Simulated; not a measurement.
## Single-point calculation of CH$_{4}$AlClO

The run: single-point calculation of CH$_{4}$AlClO. Method and program: RKS PBE0-D4/def2-TZVPP.

The geometry is the product side of a reaction. The reaction was set up to form C2–H4 and to break Al1–C2 and O3–H4 (atoms counted from 1 in the order of the input); sticks are drawn by distance alone. The geometry comes from this level: PBE0-D4/def2-TZVP.

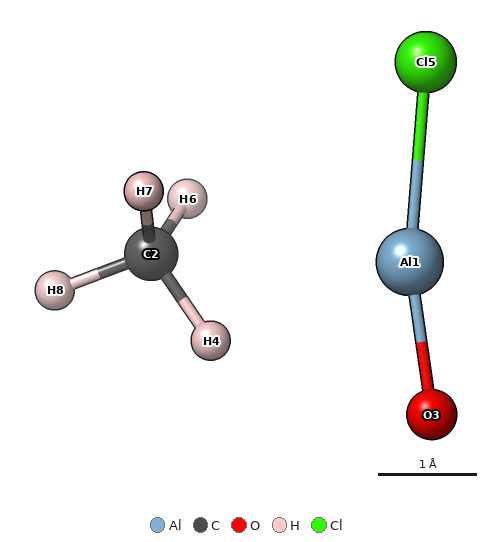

**Figure 1.** The structure as given in the input (ball-and-stick view, seen at a tilt; atoms are numbered from 1 in the order of the input). Sticks mark near contacts. Bond lengths as drawn: Al–Cl 2.07 Å, Al–O 1.59 Å and C–H 1.09 to 1.10 Å.

## Key numbers

| quantity | value |
| --- | --- |
| outcome | converged |
| total energy | −22261.4964 eV |
| mean-field energy | −22261.3609 eV |
| dispersion energy | −0.1356 eV |
| SCF solution under orbital rotations | stable |
| HOMO | −7.45 eV |
| LUMO | −2.04 eV |
| hardware | 4 threads of Arm Neoverse V1, 23 GiB of memory available, shared host |
| wall time | 2.2 s (CPU time 7.7 s) |
| peak memory | 0.42 GiB |

## Input file
```yaml
crystal:
  periodic: [false, false, false]
  atoms:
    - {symbol: Al, position_ang: [-1.126191, 1.200179, -0.368974]}
    - {symbol: C, position_ang: [0.688424, -0.805707, 0.160460]}
    - {symbol: O, position_ang: [-1.787066, 0.658967, -1.715511]}
    - {symbol: H, position_ang: [-0.012511, -0.743645, -0.687763]}
    - {symbol: Cl, position_ang: [-0.569677, 2.263197, 1.314901]}
    - {symbol: H, position_ang: [0.167965, -0.850536, 1.118444]}
    - {symbol: H, position_ang: [1.405167, 0.017055, 0.159483]}
    - {symbol: H, position_ang: [1.233790, -1.739510, 0.019061]}
basis:
  gaussian: {orbitals: def2-TZVPP}
hamiltonian: {xc: pbe0, dispersion: d4}
output: {orbitals: {seedname: orbitals}}
```

Command:
```bash
dft run in.yaml --threads 4 --pin off --events-out ev --progress --plain --max-ram 9574MiB
```

## What the program printed
```
Functional definition: PBE0
  name "PBE0"
  cite "Adamo & Barone, J. Chem. Phys. 110, 6158 (1999) doi:10.1063/1.478522"
  cite "Perdew, Burke & Ernzerhof, Phys. Rev. Lett. 77, 3865 (1996) doi:10.1103/PhysRevLett.77.3865"
  parent pbe
  parameter a = 0.25
  parameter kappa = 0.804
  parameter beta = 0.06672455060314922
  exchange = (1 - a)*pbe_x(kappa = kappa, mu = beta*pi^2/3) + a*exact_x
  correlation = pbe_c(beta = beta)
1192 factors; their error is unknown
mean field evaluation 1: about -22247.6334 eV, gradient 8.4e1 eV
mean field evaluation 2: about -22097.7828 eV, gradient 2.0e2 eV
mean field evaluation 4: about -22260.7553 eV, gradient 1.5e1 eV
mean field evaluation 8: about -22261.3194 eV, gradient 1.4e-1 eV
mean field evaluation 16: about -22261.3608 eV, gradient 2.0e-4 eV
mean field -22261.36082178 eV, -818.0899209081 hartree, gradient 3.9e-5 eV, S^2 0.000000; 0 other end points of the search recorded, 0 dependent functions left out
reference -22261.36085319 eV, -818.0899220623 hartree; 24, 24 occupied and 178, 178 virtual orbitals, 1192 factors
Total energy: -22261.49644271 eV, -818.0949048854 hartree
```

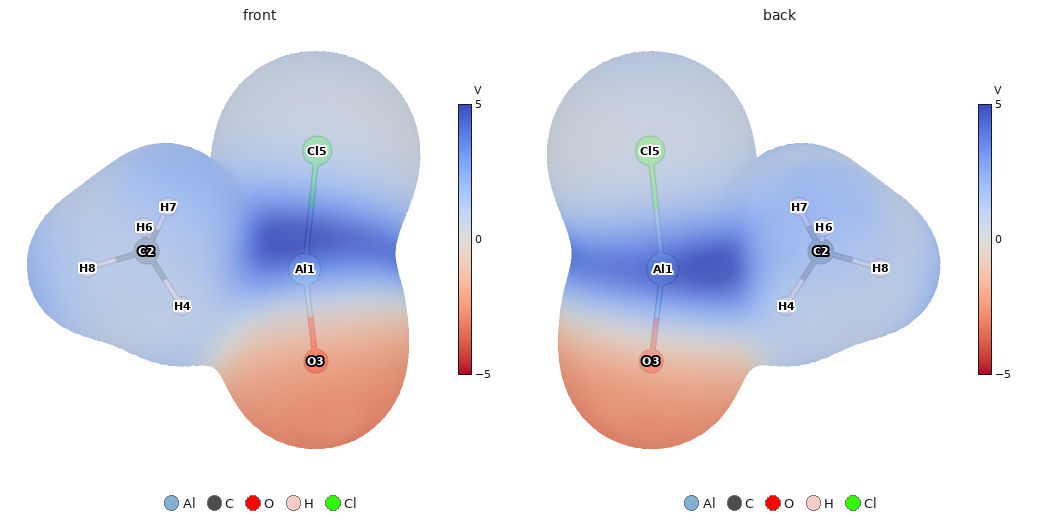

**Figure 2.** The molecular electrostatic potential painted on the density surface at 0.004 e/bohr³, seen at a tilt and from behind; the colour scale runs from red (negative) to blue (positive). A positive charge is drawn to the negative regions and a negative charge to the positive ones.

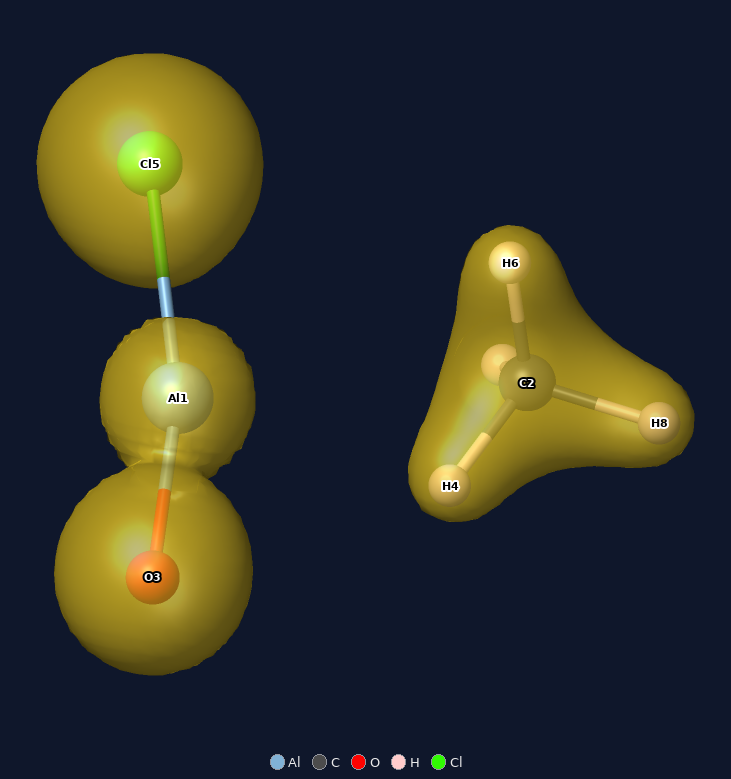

**Figure 3.** Isosurface of the electron density at 0.8 e/Å³ (yellow), seen at an oblique angle. At this value the surface falls into three separate pieces. It is pinched off along the C···Al (2.76 Å) and Al–Cl (2.07 Å) contacts. On the grid the lowest density along these lines, outside the cores, is 0.11 e/Å³ (C···Al, 2.76 Å), 0.99 e/Å³ (Al–O, 1.59 Å), 0.58 e/Å³ (Al–Cl, 2.07 Å) and 1.9 e/Å³ (C–H, 1.09 Å).

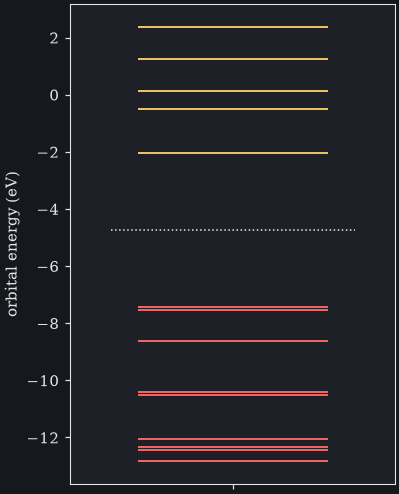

**Figure 4.** Orbital energies near the frontier; the dotted line parts filled from empty levels, and levels within 0.02 eV of each other stand side by side. Highest filled −7.45 eV, lowest empty −2.04 eV, 5.41 eV apart.
